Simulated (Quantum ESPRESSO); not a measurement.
**CaC2: deformation potentials from strained cells**

Aim: how do the band edges of CaC2 move and split under small strains? The cell was relaxed beforehand at this level; its volume lies 8.4 % under that of the starting entry.

Method: DFT LDA, scalar-relativistic, plane waves, PseudoDojo norm-conserving pseudopotentials, in Quantum ESPRESSO 7.5.

## Step 1: The structure

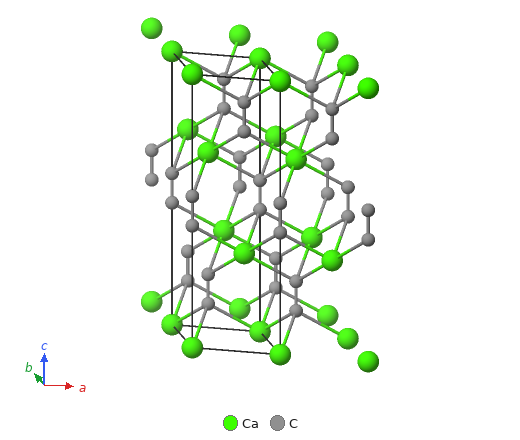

The cell as given, slightly off an axis (calcium green, carbon grey). 2×2×1 cells are drawn. This picture shows the conventional cell, with its axes. Bonds to atoms that aren't drawn are left out. Some periodic images of atoms are drawn too.

## Step 2: Ground state

The self-consistent density of the unstrained cell, on which its band runs build.

scf.in reads:

```
&control
   calculation = 'scf'
   prefix = 'x'
   outdir = './tmp'
   pseudo_dir = './pseudo'
   tprnfor = .true.
   tstress = .true.
/
&system
   ibrav = 0
   nat = 3
   ntyp = 2
   ecutwfc = 82.0
   occupations = 'fixed'
   nbnd = 11
/
&electrons
   conv_thr = 1.0d-12
   mixing_beta = 0.7
   electron_maxstep = 100
/
ATOMIC_SPECIES
 Ca     40.0780  Ca.upf
 C      12.0110  C.upf
CELL_PARAMETERS angstrom
     1.884351770    1.087931001    3.855343694
    -1.884351770    1.087931001    3.855343694
     0.000000000   -2.175862003    3.855343694
ATOMIC_POSITIONS crystal
 Ca     0.000000000   0.000000000   0.000000000
 C      0.553925699   0.553925699   0.553925699
 C      0.446074301   0.446074301   0.446074301
K_POINTS automatic
 6 6 6 0 0 0
```

Run with:

```console
$ OMP_NUM_THREADS=1 mpirun -n 4 pw.x -nk 4 -in scf.in > scf.out
```

Output:

```text
Program PWSCF v.7.5

     This program is part of the open-source Quantum ESPRESSO suite
     for quantum simulation of materials; please cite
         "P. Giannozzi et al., J. Phys.:Condens. Matter 21 395502 (2009);
         "P. Giannozzi et al., J. Phys.:Condens. Matter 29 465901 (2017);
         "P. Giannozzi et al., J. Chem. Phys. 152 154105 (2020);
     in publications or presentations arising from this work. More details at

     Message from routine setup:
[...]
Total force =     0.000030     Total SCF correction =     0.000000

     Computing stress (Cartesian axis) and pressure

          total   stress  (Ry/bohr**3)                   (kbar)     P=       -0.41
  -0.00000280  -0.00000000  -0.00000000           -0.41       -0.00       -0.00
  -0.00000000  -0.00000280  -0.00000000           -0.00       -0.41       -0.00
   0.00000000  -0.00000000  -0.00000280            0.00       -0.00       -0.41

     Writing all to output data dir ./tmp/x.save/ :
     XML data file, charge density, pseudopotentials, collected wavefunctions

   JOB DONE.
[key lines of the parts left out:]
!    total energy              =    -101.44843628 Ry
convergence has been achieved in  12 iterations
```

It took 15 s on 4 MPI ranks of Arm Neoverse V1, shared host; peak memory 0.08 GiB.

Numbers from this step:

```yaml
free_energy: -1380.2763 eV
energy_per_atom: -460.0921 eV
volume_per_atom: 15.81 Å³
pressure: -0.04100 GPa
gap_on_the_ground_state_mesh: 2.393 eV
```

At this level the gap is 2.39 eV on the k-mesh of the self-consistent run, which can miss the band edges.

## Step 3: Curvature at the band edges

Central differences along 13 directions give the curvature at each extremum. Two step lengths are used, which the caption names.

bands.in reads:

```
&control
  verbosity = 'high'
   calculation = 'bands'
   prefix = 'x'
   outdir = './tmp'
   pseudo_dir = './pseudo'
/
&system
  nbnd = 18
   ibrav = 0
   nat = 3
   ntyp = 2
   ecutwfc = 82.0
   occupations = 'fixed'
/
&electrons
  diago_full_acc = .true.
  diago_thr_init = 1.0d-9
   conv_thr = 1.0d-12
   mixing_beta = 0.7
   electron_maxstep = 100
/
ATOMIC_SPECIES
 Ca     40.0780  Ca.upf
 C      12.0110  C.upf
CELL_PARAMETERS angstrom
     1.884351770    1.087931001    3.855343694
    -1.884351770    1.087931001    3.855343694
     0.000000000   -2.175862003    3.855343694
ATOMIC_POSITIONS crystal
 Ca     0.000000000   0.000000000   0.000000000
 C      0.553925699   0.553925699   0.553925699
 C      0.446074301   0.446074301   0.446074301
K_POINTS crystal
 159
   0.000000000 -0.500000000 -0.500000000 1
   0.011996156 -0.511996156 -0.500000000 1
   0.006925984 -0.493074016 -0.513851968 1
   0.024543880 -0.475456120 -0.475456120 1
   0.013379973 -0.503585153 -0.509794820 1
   0.003585153 -0.513379973 -0.490205180 1
   0.025837707 -0.491127419 -0.482644856 1
  -0.008872581 -0.525837707 -0.517355144 1
      [... 151 more points cut here ...]
```

Run with:

```console
$ OMP_NUM_THREADS=1 mpirun -n 4 pw.x -nk 4 -in bands.in > bands.out
```

Output:

```text
[banner, memory and clock lines left out]
Program PWSCF v.7.5

     Atomic positions and unit cell read from directory:
     ./tmp/x.save/

     Message from routine setup:
     using ibrav=0 with symmetry is DISCOURAGED, use correct ibrav instead

     G-vector sticks info

     bravais-lattice index     =            0
     lattice parameter (alat)  =       8.3658  a.u.
     unit-cell volume          =     320.0179 (a.u.)^3
     number of atoms/cell      =            3
     number of atomic types    =            2
     number of electrons       =        18.00
[...]
-33.5888 -15.0075 -14.9459 -14.8398  -7.4789   1.1364   2.5330   3.3202
[...]
15.3407  16.5298

          k = 0.5873 0.3673-0.3828 (  4019 PWs)   bands (ev):

[...]
15.3422  16.5305

          k = 0.5873 0.3391-0.3546 (  4019 PWs)   bands (ev):

[...]
15.3236  16.4933

     [... levels at further points cut ...]
          k = 0.0325-0.0325-0.6067 (  4030 PWs)   bands (ev):

   -33.6069 -15.0396 -14.7872 -14.7853  -7.4772  -0.4902   3.1197   3.1378
     4.8168  10.3751  10.7154  10.8295  10.9234  11.1864  11.4709  12.5096
    12.6728  15.6174

     XML data file, pseudopotentials, collected wavefunctions
```

Wall time 55 s (4 MPI ranks); peak memory 0.08 GiB; 3.7 min of CPU time.

Numbers from this step:

* gap: 2.393 eV
* least direct gap at the extrema: 3.788 eV

Principal masses from central differences at 0.008 and 0.03 1/Å; none where several bands meet, where no mass tensor could be fitted or where the gap at the point is too small for a parabola; 0.04 and 0.08 1/Å away from Γ, extrapolated to zero step, since the plane-wave count jumps with k. Band extrema:

| band | point | k1 | k2 | k3 | valleys in the zone | degeneracy | E - E_VBM (eV) | direct gap there (eV) | m1 (m_e) | m2 (m_e) | m3 (m_e) | DOS mass of one valley (m_e) | conductivity mass (m_e) | non-parabolicity (1/eV) |
| --- | --- | --- | --- | --- | --- | --- | --- | --- | --- | --- | --- | --- | --- | --- |
| conduction | F | 0 | -0.5 | 0.5 | 3 | 1 | 2.393 | 3.837 | 0.623 | 0.802 | 1.11 | 0.822 | 0.8 | - |
| conduction | Γ | 0 | 0 | 0 | 1 | 2 | 2.881 | 3.788 | - | - | - | - | - | - |
| valence | T | 0.5 | 0.5 | -0.5 | 1 | 1 | 0 | 5.716 | 0.583 | 1.47 | 1.47 | 1.08 | 0.974 | - |

The refined gap is 2.393 eV, within a few meV of the value on the ground-state mesh.

## Step 4: Ground state of the strained cell: uniform, +1 %

Uniform scaling of the cell gives the volume potentials and the stiffness against it.

The cell differs from the one that the last finished run ended in (a 4.427 → 4.471 Å, b 4.427 → 4.471 Å, c 4.427 → 4.471 Å).

relax.in reads:

```
&control
   calculation = 'relax'
   prefix = 'x'
   outdir = './tmp'
   pseudo_dir = './pseudo'
   tprnfor = .true.
   tstress = .true.
   forc_conv_thr = 1.5d-04
   etot_conv_thr = 1.0d-06
   nstep = 40
/
&system
   ibrav = 0
   nat = 3
   ntyp = 2
   ecutwfc = 82.0
   occupations = 'fixed'
   nbnd = 11
/
&electrons
   conv_thr = 1.0d-10
   mixing_beta = 0.7
   electron_maxstep = 100
/
&ions
/
ATOMIC_SPECIES
 Ca     40.0780  Ca.upf
 C      12.0110  C.upf
CELL_PARAMETERS angstrom
     1.903195287    1.098810311    3.893897131
    -1.903195287    1.098810311    3.893897131
     0.000000000   -2.197620623    3.893897131
ATOMIC_POSITIONS crystal
 Ca     0.000000000   0.000000000   0.000000000
 C      0.553925699   0.553925699   0.553925699
 C      0.446074301   0.446074301   0.446074301
K_POINTS automatic
 6 6 6 0 0 0
```

Run with:

```console
$ OMP_NUM_THREADS=1 mpirun -n 4 pw.x -nk 4 -in relax.in > relax.out
```

Output:

```text
[banner, memory and clock lines left out]
Program PWSCF v.7.5

     Message from routine setup:
     using ibrav=0 with symmetry is DISCOURAGED, use correct ibrav instead

     G-vector sticks info

     bravais-lattice index     =            0
     lattice parameter (alat)  =       8.4494  a.u.
     unit-cell volume          =     329.7148 (a.u.)^3
     number of atoms/cell      =            3
     number of atomic types    =            2
     number of electrons       =        18.00
[...]
bfgs converged in   4 scf cycles and   2 bfgs steps
     (criteria: energy <  1.0E-06 Ry, force <  1.5E-04 Ry/Bohr)

     End of BFGS Geometry Optimization

     Final energy             =    -101.4478150999 Ry

     File ./tmp/x.bfgs deleted, as requested
Begin final coordinates

ATOMIC_POSITIONS (crystal)
[...]
C                0.5534713541        0.5534713541        0.5534713541
C                0.4465286459        0.4465286459        0.4465286459
End final coordinates

     XML data file, charge density, pseudopotentials, collected wavefunctions
[key lines of the parts left out:]
!    total energy              =    -101.44781510 Ry
convergence has been achieved in   6 iterations
```

The job ended after 42 s (4 MPI ranks; peak memory 0.14 GiB; 2.8 min of CPU time).

Step by step:

| step | energy less that of the first step (eV) | largest force (eV/Å) |
| --- | --- | --- |
| 1 | 0.0000 | 0.8346 |
| 2 | 0.0195 | 2.0688 |
| 3 | -0.0045 | 0.0313 |
| 4 | -0.0045 | 0.0010 |

The relaxed structure:

```
Ca C
1.0
     1.90320    1.09881    3.89390
    -1.90320    1.09881    3.89390
     0.00000   -2.19762    3.89390
Ca C
1 2
Direct
  0.00000 0.00000 0.00000
  0.55347 0.55347 0.55347
  0.44653 0.44653 0.44653
```

The relaxation ends 1.5 meV an atom lower, with a largest force of 9.5e-4 eV/Å.

## Step 5: Strained cell: uniform, +1 %

The levels at the band extrema in this cell.

bands.in reads:

```
&control
  verbosity = 'high'
   calculation = 'bands'
   prefix = 'x'
   outdir = './tmp'
   pseudo_dir = './pseudo'
/
&system
  nbnd = 16
   ibrav = 0
   nat = 3
   ntyp = 2
   ecutwfc = 82.0
   occupations = 'fixed'
/
&electrons
  diago_full_acc = .true.
  diago_thr_init = 1.0d-9
   conv_thr = 1.0d-10
   mixing_beta = 0.7
   electron_maxstep = 100
/
ATOMIC_SPECIES
 Ca     40.0780  Ca.upf
 C      12.0110  C.upf
CELL_PARAMETERS angstrom
     1.903195287    1.098810311    3.893897131
    -1.903195287    1.098810311    3.893897131
     0.000000000   -2.197620623    3.893897131
ATOMIC_POSITIONS crystal
 Ca     0.000000000   0.000000000   0.000000000
 C      0.553471354   0.553471354   0.553471354
 C      0.446528646   0.446528646   0.446528646
K_POINTS crystal
 5
   0.000000000  0.500000000  0.500000000 1
   0.500000000  0.000000000  0.500000000 1
   0.500000000  0.500000000  0.000000000 1
   0.000000000  0.000000000  0.000000000 1
   0.500000000  0.500000000  0.500000000 1
```

Run with:

```console
$ OMP_NUM_THREADS=1 mpirun -n 4 pw.x -nk 4 -in bands.in > bands.out
```

Output:

```text
[banner, memory and clock lines left out]
Program PWSCF v.7.5

     Atomic positions and unit cell read from directory:
     ./tmp/x.save/

     Message from routine setup:
     using ibrav=0 with symmetry is DISCOURAGED, use correct ibrav instead

     G-vector sticks info

     bravais-lattice index     =            0
     lattice parameter (alat)  =       8.4494  a.u.
     unit-cell volume          =     329.7148 (a.u.)^3
     number of atoms/cell      =            3
     number of atomic types    =            2
     number of electrons       =        18.00
[...]
k = 0.5873-0.3391 0.3828 (  4130 PWs)   bands (ev):

   -33.9861 -15.3750 -15.3262 -15.2260  -7.6980   0.8795   2.2963   3.0896
[...]
k = 0.0000 0.6782 0.3828 (  4130 PWs)   bands (ev):

[...]
k = 0.0000 0.0000 0.0000 (  4083 PWs)   bands (ev):

[...]
[... levels at further points cut ...]
          k = 0.0000 0.0000 0.5741 (  4174 PWs)   bands (ev):

   -34.0019 -15.4080 -15.1772 -15.1772  -7.7070  -0.7021   2.9115   2.9115
     4.5314  10.2082  10.2853  10.4898  10.4898  11.0548  11.0548  12.0318

     XML data file, pseudopotentials, collected wavefunctions
```

The job ended after 3.5 s (4 MPI ranks; peak memory 0.14 GiB; 14 s of CPU time).

From the highest filled level of the list; bands 1 to 9 are filled. Levels at the listed points:

| k1 | k2 | k3 | band 7 (eV) | band 8 (eV) | band 9 (eV) | band 10 (eV) | band 11 (eV) | band 12 (eV) |
| --- | --- | --- | --- | --- | --- | --- | --- | --- |
| 0 | 0.5 | 0.5 | -2.235 | -1.442 | -1.385 | 2.45 | 3.92 | 4.741 |
| 0.5 | 0 | 0.5 | -2.235 | -1.442 | -1.385 | 2.45 | 3.92 | 4.741 |
| 0.5 | 0.5 | 0 | -2.235 | -1.442 | -1.385 | 2.45 | 3.92 | 4.741 |
| 0 | 0 | 0 | -2.718 | -0.8619 | -0.8619 | 2.957 | 2.957 | 4.186 |
| 0.5 | 0.5 | 0.5 | -1.62 | -1.62 | 0 | 5.677 | 5.754 | 5.958 |

## Step 6: Ground state of the strained cell: uniform, -1 %

The opposite sign, so that central differences cancel the even orders.

The cell differs from the one that the last finished run ended in (a 4.471 → 4.383 Å, b 4.471 → 4.383 Å, c 4.471 → 4.383 Å).

relax.in: that of step 4 with these lines changed.

```diff
@@ -30,5 +30,5 @@
 CELL_PARAMETERS angstrom
-     1.903195287    1.098810311    3.893897131
-    -1.903195287    1.098810311    3.893897131
-     0.000000000   -2.197620623    3.893897131
+     1.865508252    1.077051691    3.816790257
+    -1.865508252    1.077051691    3.816790257
+     0.000000000   -2.154103383    3.816790257
 ATOMIC_POSITIONS crystal
```

Run with:

```console
$ OMP_NUM_THREADS=1 mpirun -n 4 pw.x -nk 4 -in relax.in > relax.out
```

Output:

```text
[banner, memory and clock lines left out]
Program PWSCF v.7.5

     Message from routine setup:
     using ibrav=0 with symmetry is DISCOURAGED, use correct ibrav instead

     G-vector sticks info

     bravais-lattice index     =            0
     lattice parameter (alat)  =       8.2821  a.u.
     unit-cell volume          =     310.5131 (a.u.)^3
     number of atoms/cell      =            3
     number of atomic types    =            2
     number of electrons       =        18.00
[...]
bfgs converged in   4 scf cycles and   2 bfgs steps
     (criteria: energy <  1.0E-06 Ry, force <  1.5E-04 Ry/Bohr)

     End of BFGS Geometry Optimization

     Final energy             =    -101.4477486482 Ry

     File ./tmp/x.bfgs deleted, as requested
Begin final coordinates

ATOMIC_POSITIONS (crystal)
[...]
C                0.5543837520        0.5543837520        0.5543837520
C                0.4456162480        0.4456162480        0.4456162480
End final coordinates

     XML data file, charge density, pseudopotentials, collected wavefunctions
[key lines of the parts left out:]
!    total energy              =    -101.44774865 Ry
convergence has been achieved in   5 iterations
```

Run time: 31 s. Hardware: 4 MPI ranks; peak memory 0.14 GiB; 2.1 min of CPU time.

Relaxation path:

| step | energy less that of the first step (eV) | largest force (eV/Å) |
| --- | --- | --- |
| 1 | 0.0000 | 0.8971 |
| 2 | 0.0229 | 2.0322 |
| 3 | -0.0046 | 0.0361 |
| 4 | -0.0047 | 0.0012 |

The relaxed structure:

```xyz
3
Lattice="1.8655 1.0771 3.8168 -1.8655 1.0771 3.8168 0.0000 -2.1541 3.8168" Properties=species:S:1:pos:R:3 pbc="T T T"
Ca    0.0000    0.0000    0.0000
C     0.0000    0.0000    6.3479
C     0.0000    0.0000    5.1025
```

The relaxation ends 1.6 meV an atom lower, with a largest force of 0.0012 eV/Å.

## Step 7: Strained cell: uniform, -1 %

bands.in: that of step 5 with these lines changed.

```diff
@@ -26,9 +26,9 @@
 CELL_PARAMETERS angstrom
-     1.903195287    1.098810311    3.893897131
-    -1.903195287    1.098810311    3.893897131
-     0.000000000   -2.197620623    3.893897131
+     1.865508252    1.077051691    3.816790257
+    -1.865508252    1.077051691    3.816790257
+     0.000000000   -2.154103383    3.816790257
 ATOMIC_POSITIONS crystal
  Ca     0.000000000   0.000000000   0.000000000
- C      0.553471354   0.553471354   0.553471354
- C      0.446528646   0.446528646   0.446528646
+ C      0.554383752   0.554383752   0.554383752
+ C      0.445616248   0.445616248   0.445616248
 K_POINTS crystal
```

Run with:

```console
$ OMP_NUM_THREADS=1 mpirun -n 4 pw.x -nk 4 -in bands.in > bands.out
```

Output:

```text
[banner, memory and clock lines left out]
Program PWSCF v.7.5

     Atomic positions and unit cell read from directory:
     ./tmp/x.save/

     Message from routine setup:
     using ibrav=0 with symmetry is DISCOURAGED, use correct ibrav instead

     G-vector sticks info

     bravais-lattice index     =            0
     lattice parameter (alat)  =       8.2821  a.u.
     unit-cell volume          =     310.5131 (a.u.)^3
     number of atoms/cell      =            3
     number of atomic types    =            2
     number of electrons       =        18.00
[...]
k = 0.5873-0.3391 0.3828 (  3916 PWs)   bands (ev):

   -33.1808 -14.6345 -14.5560 -14.4440  -7.2516   1.4188   2.7827   3.5493
[...]
k = 0.0000 0.6782 0.3828 (  3916 PWs)   bands (ev):

[...]
k = 0.0000 0.0000 0.0000 (  3873 PWs)   bands (ev):

[...]
[... levels at further points cut ...]
          k = 0.0000 0.0000 0.5741 (  3878 PWs)   bands (ev):

   -33.2021 -14.6675 -14.3817 -14.3817  -7.2309  -0.3152   3.3565   3.3565
     5.1665  10.9230  11.0617  11.2445  11.2445  11.7128  11.7128  12.9538

     XML data file, pseudopotentials, collected wavefunctions
```

It took 2.8 s on 4 MPI ranks; peak memory 0.14 GiB; 11 s of CPU time.

From the highest filled level of the list; bands 1 to 9 are filled. Levels at the listed points:

| k1 | k2 | k3 | band 7 (eV) | band 8 (eV) | band 9 (eV) | band 10 (eV) | band 11 (eV) | band 12 (eV) |
| --- | --- | --- | --- | --- | --- | --- | --- | --- |
| 0 | 0.5 | 0.5 | -2.384 | -1.617 | -1.505 | 2.33 | 3.834 | 4.802 |
| 0.5 | 0 | 0.5 | -2.384 | -1.617 | -1.505 | 2.33 | 3.834 | 4.802 |
| 0.5 | 0.5 | 0 | -2.384 | -1.617 | -1.505 | 2.33 | 3.834 | 4.802 |
| 0 | 0 | 0 | -2.733 | -0.954 | -0.954 | 2.799 | 2.799 | 4.199 |
| 0.5 | 0.5 | 0.5 | -1.81 | -1.81 | 0 | 5.756 | 5.895 | 6.078 |

## Step 8: Ground state of the strained cell: along x, +1 %

A stretch along x gives the potentials and stresses for that axis.

The cell differs from the one that the last finished run ended in (a 4.383 → 4.435 Å, b 4.383 → 4.435 Å, c 4.383 → 4.427 Å, γ 50.4 → 50.8°).

relax.in: that of step 6 with these lines changed.

```diff
@@ -30,5 +30,5 @@
 CELL_PARAMETERS angstrom
-     1.865508252    1.077051691    3.816790257
-    -1.865508252    1.077051691    3.816790257
-     0.000000000   -2.154103383    3.816790257
+     1.903195287    1.087931001    3.855343694
+    -1.903195287    1.087931001    3.855343694
+     0.000000000   -2.175862003    3.855343694
 ATOMIC_POSITIONS crystal
```

Run with:

```console
$ OMP_NUM_THREADS=1 mpirun -n 4 pw.x -nk 4 -in relax.in > relax.out
```

Output:

```text
[banner, memory and clock lines left out]
Program PWSCF v.7.5

     Message from routine setup:
     using ibrav=0 with symmetry is DISCOURAGED, use correct ibrav instead

     G-vector sticks info

     bravais-lattice index     =            0
     lattice parameter (alat)  =       8.3810  a.u.
     unit-cell volume          =     323.2181 (a.u.)^3
     number of atoms/cell      =            3
     number of atomic types    =            2
     number of electrons       =        18.00
[...]
bfgs converged in   8 scf cycles and   6 bfgs steps
     (criteria: energy <  1.0E-06 Ry, force <  1.5E-04 Ry/Bohr)

     End of BFGS Geometry Optimization

     Final energy             =    -101.4483159766 Ry

     File ./tmp/x.bfgs deleted, as requested
Begin final coordinates

ATOMIC_POSITIONS (crystal)
[...]
C                0.5536104881        0.5536104881        0.5546398320
C                0.4463895119        0.4463895119        0.4453601680
End final coordinates

     XML data file, charge density, pseudopotentials, collected wavefunctions
[key lines of the parts left out:]
!    total energy              =    -101.44831598 Ry
convergence has been achieved in   6 iterations
```

Wall time 1.9 min (4 MPI ranks); peak memory 0.14 GiB.

Hardly anything moved in the relaxation; the energy changed by under 0.2 meV an atom.

[end of part 1 of 2]

[Launcher and loader lines and one remark on files are left out of these logs.]

[Logs are printed without paths, hosts, clocks, repeated set-up lines and the standing remarks that a program may print on its own settings, such as how far it seeks lower states.]

[Hosts, paths, dates, database ids (printed as entryN), source tags and the programs' standing remarks are cut or masked in the printed files.]
